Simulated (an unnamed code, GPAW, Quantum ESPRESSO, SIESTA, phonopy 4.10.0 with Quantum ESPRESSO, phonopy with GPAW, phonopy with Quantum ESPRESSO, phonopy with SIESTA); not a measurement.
**ZnSe (Stilleite): modes at Γ in several programs**

Wanted: relaxed cell and Γ modes of ZnSe (Stilleite), from more than one program.

Program: Quantum ESPRESSO 7.5. Level of theory: DFT LDA, plane waves, GBRV ultrasoft pseudopotentials (first level). Results are calculated unless marked as measured.

### 1. Starting point

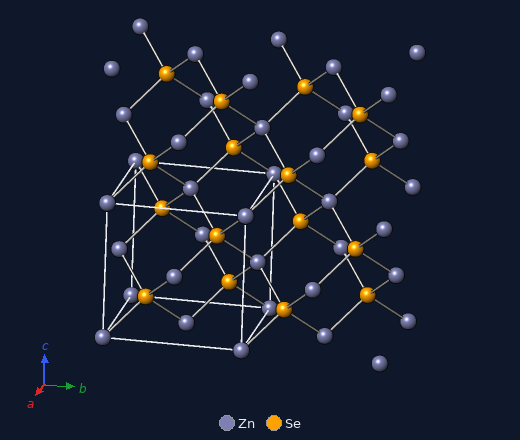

The starting structure, seen slightly off an axis (zinc blue, selenium orange). 1×2×2 cells are drawn. This picture shows the conventional cell, with its axes. Bonds to atoms that aren't drawn are left out. Some periodic images of atoms are drawn too.

### 2. A first look

A cheap run with smearing and empty bands tells whether the crystal has a gap, which sets the smearing width and the k meshes later on.

This step: DFT LDA, scalar-relativistic, plane waves, PAW; PAW set soft_1 (unnamed code).

File input.yaml:

```yaml
crystal:
  lattice:
    - [0.0, 2.8338, 2.8338]
    - [2.8338, 0.0, 2.8338]
    - [2.8338, 2.8338, 0.0]
  atoms:
    - { symbol: Zn, position: [0.0, 0.0, 0.0] }
    - { symbol: Se, position: [0.25, 0.25, 0.25] }
kpoints:
  mp_grid: { grid: [6, 6, 6] }
hamiltonian:
  xc: lda
  pseudopotentials: { kind: paw, paw: { folder: soft_1 }, xc_functional: pbe }
scf:
  occupations: { method: gaussian, width: 0.1 }
output:
  forces: true
  stress: true
  eigenvalues: true
```

On the command line:

```
dft run input.yaml --threads 4 --pin off --max-ram 9216MiB --backend cpu --events-out ev --progress --plain --runs-dir out
```

Numbers of over 12 decimals in the logs are rounded to 6 here.

Output:

```text
Engine: dft, x86_64-unknown-linux-gnu
Pseudopotentials: kind: paw
Pseudopotential: Zn, paw, valence charge 12, recommended cutoff 420 eV (normal), soft_1/Zn.paw
Pseudopotential: Se, paw, valence charge 16, recommended cutoff 420 eV (normal), soft_1/Se.paw
Functional definition: SPW92
  exchange = slater_x
  correlation = pw_c
Crystal: 2 atoms, lattice volume = 45.513 Å³
Basis set: ecut = 420 eV, 893 PW (Γ)
Bands: 18, of which v1, the nominal top of the filled ones, is band 14 counted from 1 (13 counted from 0)
Symmetry: 24 space group operations
Space group: F-43m (ITA 216), of the structure as read, at distance tolerance 3.6e-5 Å
k-points: 16 of 216 (time reversal used)
Non-local potential: Zn, projectors of the file, l = 0: 2, l = 1: 2, l = 2: 3, l = 3: 1
Non-local potential: Se, projectors of the file, l = 0: 2, l = 1: 2, l = 2: 3, l = 3: 1
[...]
E_ewald      = -2720.942845
  E_core_change = 3.774503  (= ΣΔE_core)
  E_smearing   = -0.000000  (= −TS)
  E_closure    = -0.000000  (closes the sum)
  Σ components = -8630.827929   (vs F -8630.827929, Δ=0.00e0)
--- Forces (eV/Å), atoms counted from 1 ---
  atom   1  Zn     0.00000000    -0.00000000     0.00000000
  atom   2  Se    -0.00000000    -0.00000000     0.00000000
  max |Σ_I F_I| component: 1.87e-16 eV/Å
--- Stress (GPa, compression-positive) ---
       -3.378350      -0.000000       0.000000
        0.000000      -3.378350       0.000000
       -0.000000       0.000000      -3.378350
  P = ⅓ Tr σ = -3.3783 GPa (-33.783 kbar)
--- Band table (eV; the first three rows and the last of 16) ---
  k-point 0: bands = [... 10 lower, -0.0824, 6.2204, 6.2204, 6.2204, 7.2467, 11.9309, 11.9309, 11.9309]
  k-point 1: bands = [... 10 lower, -0.0842, 4.2441, 5.9650, 5.9650, 8.5734, 11.9525, 12.3340, 12.3340]
  k-point 2: bands = [... 10 lower, -0.0762, 2.0888, 5.5343, 5.5343, 8.7068, 12.6086, 12.6086, 13.5928]
  k-point 15: bands = [... 10 lower, 0.1891, 1.4451, 3.5624, 3.6354, 10.5360, 10.9037, 14.3338, 14.6703]
[key lines of the parts left out:]
SCF converged after 8 iterations
Free energy (F): -8630.827929 eV
Fermi energy:    6.738808 eV
```

Run time: 1.8 s. Hardware: 4 threads of Intel Xeon at 2.50GHz (Skylake/Cascade Lake), shared host; peak memory 0.33 GiB.

Worked out from the results:

| Item | Value |
| --- | --- |
| pressure | -3.378 GPa |
| gap on the k-mesh | 1.026 eV |
| volume per atom | 22.76 Å³ |

A gap of 1.0 eV opens on this mesh, so the crystal is taken as an insulator; the start stands at -3.4 GPa.

### 3. Relaxing the cell, Quantum ESPRESSO LDA

A level has its own equilibrium cell, which is sought here; levels that aren't relaxed below take the first one's cell. Plane waves with GBRV ultrasoft potentials: the basis doesn't move with the atoms and converges with the cutoff.

This step: DFT LDA, plane waves, GBRV ultrasoft pseudopotentials (Quantum ESPRESSO 7.5).

File relax.py:

```python
import os
import numpy as np
from ase.io import read, write
from ase.calculators.espresso import Espresso, EspressoProfile
from ase.constraints import FixSymmetry
from ase.optimize import BFGS
from ase.filters import FrechetCellFilter

def calculator(label):
    return Espresso(profile=EspressoProfile(command='mpirun -n 4 pw.x -nk 4', pseudo_dir=os.path.abspath('pseudo')), directory=label,
                    pseudopotentials={'Zn': 'Zn.upf', 'Se': 'Se.upf'}, kpts=(8, 8, 8),
                    input_data=dict(ecutwfc=61.0, ecutrho=366.0, occupations='smearing', smearing='gaussian', degauss=0.002, conv_thr=1e-10,
                                    mixing_beta=0.7, electron_maxstep=200, tprnfor=True, tstress=True))

atoms = read('POSCAR')
atoms.set_constraint(FixSymmetry(atoms, symprec=1e-3))
atoms.calc = calculator('relax')
opt = BFGS(FrechetCellFilter(atoms), trajectory='relax.traj')
if not opt.run(fmax=0.002, steps=80):
    raise RuntimeError('relaxation not converged')
print('cell', atoms.cell.cellpar().round(4), 'volume per atom', round(atoms.get_volume() / len(atoms), 4))
```

File POSCAR:

```
Zn Se
 1.0000000000000000
     0.0000000000000000    2.8338000000000001    2.8338000000000001
     2.8338000000000001    0.0000000000000000    2.8338000000000001
     2.8338000000000001    2.8338000000000001    0.0000000000000000
 Zn  Se 
   1   1
Direct
  0.0000000000000000  0.0000000000000000 -0.0000000000000000
  0.2500000000000000  0.2500000000000000  0.2500000000000000
```

On the command line:

```
python relax.py
```

Output:

```text
[clock times left out]
Step          Energy          fmax
BFGS:    0    -6864.427134        0.466817
BFGS:    1    -6864.435473        0.380750
BFGS:    2    -6864.451029        0.026678
BFGS:    3    -6864.451139        0.001508
cell [ 3.9396  3.9396  3.9396 60.     60.     60.    ] volume per atom 21.6174
```

Hardware: 4 MPI ranks.

Relaxation path:

```csv
step,energy less that of the first step (eV),volume (Å³)
1,0.0000,45.51
2,-0.0083,45.06
3,-0.0239,43.11
4,-0.0240,43.23
```

```csv
"conventional cell, symmetrised",before,after,change
a (Å),5.668,5.571,-1.7 %
b (Å),5.668,5.571,-1.7 %
c (Å),5.668,5.571,-1.7 %
volume (Å³/atom),22.76,21.62,-5.0 %
```

Final coordinates:

```xyz
2
Lattice="0.0000 2.7857 2.7857 2.7857 0.0000 2.7857 2.7857 2.7857 0.0000" Properties=species:S:1:pos:R:3 pbc="T T T"
Zn    0.0000    0.0000    0.0000
Se    1.3928    1.3928    1.3928
```

Numbers from this step:

```yaml
volume_per_atom: 21.62 Å³
```

The cutoff is raised for this step, since the stress converges more slowly than the forces and a low one would shrink the cell.

### 4. Displaced cells, Quantum ESPRESSO LDA (own cell)

At the zone centre all cells move alike, so single atoms of the unit cell are moved, by 0.02 Å along the few directions that symmetry leaves unlike.

File forces.py:

```python
import os
import numpy as np
from ase.io import read, write
from ase.calculators.espresso import Espresso, EspressoProfile
from glob import glob

def calculator(label):
    return Espresso(profile=EspressoProfile(command='mpirun -n 4 pw.x -nk 4', pseudo_dir=os.path.abspath('pseudo')), directory=label,
                    pseudopotentials={'Zn': 'Zn.upf', 'Se': 'Se.upf'}, kpts=(8, 8, 8),
                    input_data=dict(ecutwfc=45.0, ecutrho=270.0, occupations='smearing', smearing='gaussian', degauss=0.002, conv_thr=1e-10,
                                    mixing_beta=0.7, electron_maxstep=200, tprnfor=True, tstress=False))

forces = []
for name in sorted(glob('POSCAR-*')):
    atoms = read(name, format='vasp')
    atoms.calc = calculator(name.replace('POSCAR', 'disp'))
    forces.append(atoms.get_forces())
    print(name, 'energy', round(atoms.get_potential_energy(), 6), 'eV  largest force', round(float(abs(forces[-1]).max()), 5), 'eV/A', flush=True)
np.save('forces.npy', np.array(forces))
```

File POSCAR:

```
Zn Se
 1.0000000000000000
     0.0000000000000000    2.7856995999999996    2.7856995999999992
     2.7856995999999996    0.0000000000000000    2.7856995999999992
     2.7856995999999996    2.7856995999999996    0.0000000000000000
 Zn  Se 
   1   1
Direct
  0.0000000000000000  0.0000000000000000 -0.0000000000000000
  0.2500000000000000  0.2500000000000000  0.2500000000000000
```

File displace.py:

```python
import phonopy
from phonopy.interface.calculator import read_crystal_structure, write_supercells_with_displacements

cell, info = read_crystal_structure('POSCAR', interface_mode='vasp')
ph = phonopy.Phonopy(cell, supercell_matrix=[1, 1, 1], primitive_matrix='P')
ph.generate_displacements(distance=0.02)
write_supercells_with_displacements('vasp', ph.supercell, ph.supercells_with_displacements)
ph.save('phonopy_disp.yaml')
print(len(ph.supercells_with_displacements), 'displaced supercells of', len(ph.supercell), 'atoms')
```

On the command line:

```
python displace.py
python forces.py
```

Output:

```text
POSCAR-001 energy -6864.427313 eV  largest force 0.08856 eV/A
POSCAR-002 energy -6864.427289 eV  largest force 0.08857 eV/A
```

The largest force component is 0.089 eV/Å. The forces are taken at 45 Ry, well under the cutoff of the relaxation, so they carry a larger basis error.

### 5. From forces to phonons, Quantum ESPRESSO LDA (own cell)

Forces over shifts give the constants, symmetry fills in the rest, and the drift of the forces is removed so that the acoustic modes vanish at Γ.

File phonons.py:

```python
import numpy as np
import phonopy

ph = phonopy.load('phonopy_disp.yaml', produce_fc=False, is_nac=False)
f = np.load('forces.npy')
ph.forces = f - f.mean(axis=1, keepdims=True)
ph.produce_force_constants()
ph.symmetrize_force_constants()
ph.run_qpoints([[0, 0, 0]])
print('THz', np.round(ph.qpoints.frequencies[0], 3))
ph.set_irreps([0, 0, 0], degeneracy_tolerance=0.05)
ph.show_irreps()
```

On the command line:

```
python phonons.py
```

Output:

```text
THz [-0.    -0.     0.     6.542  6.542  6.542]

-------------------------------
  Irreducible representations
-------------------------------
q-point: [0. 0. 0.]
Point group: -43m
Point group at q-point: -43m

Original rotation matrices:

     1         2         3         4         5         6
 --------  --------  --------  --------  --------  --------
  1  0  0   0  1  0   0  0  1  -1 -1 -1  -1 -1 -1   1  0  0
  0  1  0   0  0  1  -1 -1 -1   1  0  0   0  0  1  -1 -1 -1
  0  0  1  -1 -1 -1   1  0  0   0  1  0   0  1  0   0  0  1

     7         8         9        10        11        12
 --------  --------  --------  --------  --------  --------
  0  1  0   0  0  1  -1 -1 -1   1  0  0   0  1  0   0  0  1
  1  0  0   0  1  0   1  0  0   0  1  0   0  0  1  -1 -1 -1
 -1 -1 -1   1  0  0   0  0  1  -1 -1 -1   1  0  0   0  1  0

    13        14        15        16        17        18
 --------  --------  --------  --------  --------  --------
  1  0  0   0  1  0   0  0  1  -1 -1 -1   0  1  0   0  0  1
 -1 -1 -1   1  0  0   0  1  0   0  0  1  -1 -1 -1   1  0  0
  0  1  0   0  0  1  -1 -1 -1   1  0  0   0  0  1  -1 -1 -1

    19        20        21        22        23        24
 --------  --------  --------  --------  --------  --------
 -1 -1 -1   1  0  0   0  0  1  -1 -1 -1   1  0  0   0  1  0
  0  1  0   0  0  1   1  0  0   0  1  0   0  0  1  -1 -1 -1
  1  0  0   0  1  0   0  1  0   0  0  1  -1 -1 -1   1  0  0

Transformation matrix:

 0.000  0.500  0.500
-0.500 -0.500  0.000
 0.500  0.000  0.500

Rotation matrices after transformation matrix:

     E        S4        C2        S4        C2        sgd
 --------  --------  --------  --------  --------  --------
  1  0  0   0  1  0  -1  0  0   0 -1  0   1  0  0   0  1  0
  0  1  0  -1  0  0   0 -1  0   1  0  0   0 -1  0   1  0  0
  0  0  1   0  0 -1   0  0  1   0  0 -1   0  0 -1   0  0  1

    C2        sgd       C3        sgd       C3        S4
 --------  --------  --------  --------  --------  --------
 -1  0  0   0 -1  0   0  0  1   0  0 -1   0  0  1   0  0 -1
  0  1  0  -1  0  0   1  0  0   0  1  0  -1  0  0   0 -1  0
  0  0 -1   0  0  1   0  1  0  -1  0  0   0 -1  0   1  0  0

    C3        sgd       C3        S4        C3        S4
 --------  --------  --------  --------  --------  --------
  0  0 -1   0  0  1   0  0 -1   0  0  1   0  1  0  -1  0  0
  1  0  0   0  1  0  -1  0  0   0 -1  0   0  0  1   0  0 -1
  0 -1  0   1  0  0   0  1  0  -1  0  0   1  0  0   0  1  0

    C3        sgd       C3        sgd       C3        S4
 --------  --------  --------  --------  --------  --------
  0 -1  0   1  0  0   0 -1  0   1  0  0   0  1  0  -1  0  0
  0  0  1   0  0 -1   0  0 -1   0  0  1   0  0 -1   0  0  1
 -1  0  0   0 -1  0   1  0  0   0  1  0  -1  0  0   0 -1  0

Character table:

  1 (  -0.000): T2
    ( 3,   0.0) ( 1, 180.0) ( 1, 180.0) ( 1, 180.0) ( 1, 180.0) ( 1,   0.0)
    ( 1, 180.0) ( 1,   0.0) ( 0,   0.0) ( 1,   0.0) ( 0,   0.0) ( 1, 180.0)
    ( 0,   0.0) ( 1,   0.0) ( 0,   0.0) ( 1, 180.0) ( 0,   0.0) ( 1, 180.0)
    ( 0,   0.0) ( 1,   0.0) ( 0,   0.0) ( 1,   0.0) ( 0,   0.0) ( 1, 180.0)

  4 (   6.542): T2
    ( 3,   0.0) ( 1, 180.0) ( 1, 180.0) ( 1, 180.0) ( 1, 180.0) ( 1,   0.0)
    ( 1, 180.0) ( 1,   0.0) ( 0,   0.0) ( 1,   0.0) ( 0,   0.0) ( 1, 180.0)
    ( 0,   0.0) ( 1,   0.0) ( 0,   0.0) ( 1, 180.0) ( 0,   0.0) ( 1, 180.0)
    ( 0,   0.0) ( 1,   0.0) ( 0,   0.0) ( 1,   0.0) ( 0,   0.0) ( 1, 180.0)
```

Numbers from this step:

| Quantity | Value |
| --- | --- |
| highest optical zone-centre mode (no LO-TO term) | 218.2 cm⁻¹ |
| lowest optical zone-centre mode | 218.2 cm⁻¹ |

No LO-TO term; unit eigenvectors of the mass-weighted matrix. The modes at Γ (shares of kinetic energy by element, %):

```csv
mode,frequency (cm⁻¹),symmetry,Zn %,Se %
1,0.0,T2,45,55
2,0.0,T2,45,55
3,0.0,T2,45,55
4,218.2,T2,55,45
5,218.2,T2,55,45
6,218.2,T2,55,45
```

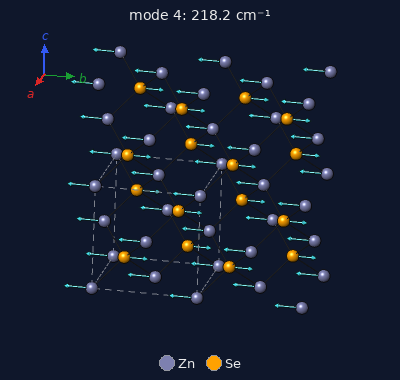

Displacement patterns of mode 4 at Γ; arrows are exaggerated. Bonds to atoms that aren't drawn are left out. 1×2×2 conventional cells are drawn. Some periodic images of atoms are drawn too.

The lowest optical mode at Γ lies at 218 cm⁻¹.

### 6. Relaxing the cell, GPAW LDA

A level has its own equilibrium cell, which is sought here; levels that aren't relaxed below take the first one's cell. Plane waves don't move with the atoms and converge with the cutoff; the PAW setups add fixed atomic parts.

This step: DFT LDA, scalar-relativistic, plane waves, GPAW PAW setups (GPAW 26.7.0).

File relax.py:

```python
import os
import numpy as np
from ase.io import read, write
from gpaw import GPAW, PW, FermiDirac
from ase.constraints import FixSymmetry
from ase.optimize import BFGS
from ase.filters import FrechetCellFilter

def calculator(label):
    return GPAW(mode=PW(650), xc='LDA', kpts={'size': (8, 8, 8), 'gamma': True}, occupations=FermiDirac(0.01),
                convergence={'forces': 1e-4, 'density': 1e-7}, maxiter=200, txt=label + '.txt')

atoms = read('POSCAR')
atoms.set_constraint(FixSymmetry(atoms, symprec=1e-3))
atoms.calc = calculator('relax')
opt = BFGS(FrechetCellFilter(atoms), trajectory='relax.traj')
if not opt.run(fmax=0.002, steps=80):
    raise RuntimeError('relaxation not converged')
print('cell', atoms.cell.cellpar().round(4), 'volume per atom', round(atoms.get_volume() / len(atoms), 4))
```

POSCAR is that of step 4.

On the command line:

```
mpirun -n 4 gpaw python relax.py
```

Output:

```text
[clock times left out]
Step          Energy          fmax
BFGS:    0       -7.475025        0.054842
BFGS:    1       -7.475138        0.043624
BFGS:    2       -7.475332        0.000367
cell [ 3.932  3.932  3.932 60.    60.    60.   ] volume per atom 21.4935
cell [ 3.932  3.932  3.932 60.    60.    60.   ] volume per atom 21.4935
cell [ 3.932  3.932  3.932 60.    60.    60.   ] volume per atom 21.4935
cell [ 3.932  3.932  3.932 60.    60.    60.   ] volume per atom 21.4935
```

Relaxation path:

```csv
step,energy less that of the first step (eV),volume (Å³)
1,0.0000,43.23
2,-0.0001,43.18
3,-0.0003,42.99
```

```csv
"conventional cell, symmetrised",before,after,change
a (Å),5.571,5.561,-0.2 %
b (Å),5.571,5.561,-0.2 %
c (Å),5.571,5.561,-0.2 %
volume (Å³/atom),21.62,21.49,-0.6 %
```

Final coordinates:

```
CELL_PARAMETERS angstrom
0.00000 2.78037 2.78037
2.78037 0.00000 2.78037
2.78037 2.78037 0.00000
ATOMIC_POSITIONS crystal
Zn 0.00000 0.00000 0.00000
Se 0.25000 0.25000 0.25000
```

Numbers from this step:

* volume per atom: 21.49 Å³

Its volume is 0.6 % below that of the first level. The cutoff is raised for this step, since the stress converges more slowly than the forces and a low one would shrink the cell.

### 7. Displaced cells, GPAW LDA (own cell)

File forces.py:

```python
import os
import numpy as np
from ase.io import read, write
from gpaw import GPAW, PW, FermiDirac
from glob import glob
from ase.parallel import parprint, world

def calculator(label):
    return GPAW(mode=PW(600), xc='LDA', kpts={'size': (8, 8, 8), 'gamma': True}, occupations=FermiDirac(0.01),
                convergence={'forces': 1e-4, 'density': 1e-7}, maxiter=200, txt=label + '.txt')

forces = []
for name in sorted(glob('POSCAR-*')):
    atoms = read(name, format='vasp')
    atoms.calc = calculator(name.replace('POSCAR', 'disp'))
    forces.append(atoms.get_forces())
    parprint(name, 'energy', round(atoms.get_potential_energy(), 6), 'eV  largest force', round(float(abs(forces[-1]).max()), 5), 'eV/A', flush=True)
if world.rank == 0:
    np.save('forces.npy', np.array(forces))
```

File POSCAR:

```
Zn Se
 1.0000000000000000
     0.0000000000000000    2.7803699999999987    2.7803700000000009
     2.7803700000000000    0.0000000000000000    2.7803700000000000
     2.7803700000000000    2.7803699999999982    0.0000000000000000
 Zn  Se 
   1   1
Direct
  0.0000000000000000  0.0000000000000000  0.0000000000000000
  0.2500000000000001  0.2499999999999999  0.2500000000000001
```

displace.py is that of step 4.

On the command line:

```
python displace.py
mpirun -n 4 gpaw python forces.py
```

Output:

```text
POSCAR-001 energy -7.473772 eV  largest force 0.08894 eV/A
POSCAR-002 energy -7.473772 eV  largest force 0.08894 eV/A
```

Worked out from the results:

- net force left over, by displaced cell: 0, 0 eV/Å

The largest force component is 0.089 eV/Å.

[end of part 1 of 2]

[Host names and launcher messages were left out of these logs when they were recorded.]

[Logs are printed without paths, hosts, clocks, repeated set-up lines and the standing remarks that a program may print on its own settings, such as how far it seeks lower states.]

[Hosts, paths, dates, database ids (printed as entryN), source tags and the programs' standing remarks are cut or masked in the printed files.]
